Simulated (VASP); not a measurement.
# Band structure of AgI, by element

AgI, cubic, space group F4̄3m (No. 216), a = 6.473 Å. Computed with r²SCAN in VASP (a plane-wave cutoff of 350 eV and 6 × 6 × 6 k-points). The size of the dots shows how much of each state lies on each element, as shares of the weight projected on atoms.

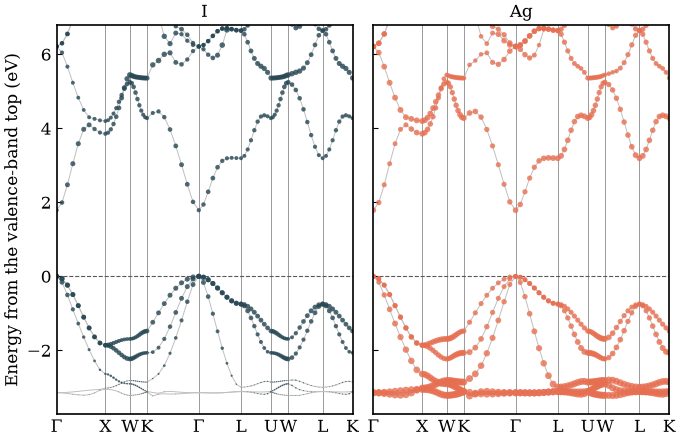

At the valence-band top, at Γ, 52 % of the weight lies on I and 48 % on Ag. At the conduction-band bottom, at Γ, 64 % of the weight lies on Ag and 36 % on I. Both band edges lie at Γ on this path. The gap is 1.79 eV and direct on this path, to within 0.01 eV. No spin–orbit coupling is included, which for I changes the bands noticeably.

Measured cost: 1.7 min on 4 MPI ranks of AMD EPYC 7R43 (Zen 3), shared host (VASP, SCF and bands, r2SCAN, AgI, 2 atoms, k-mesh 6×6×6, cutoff 350 eV).
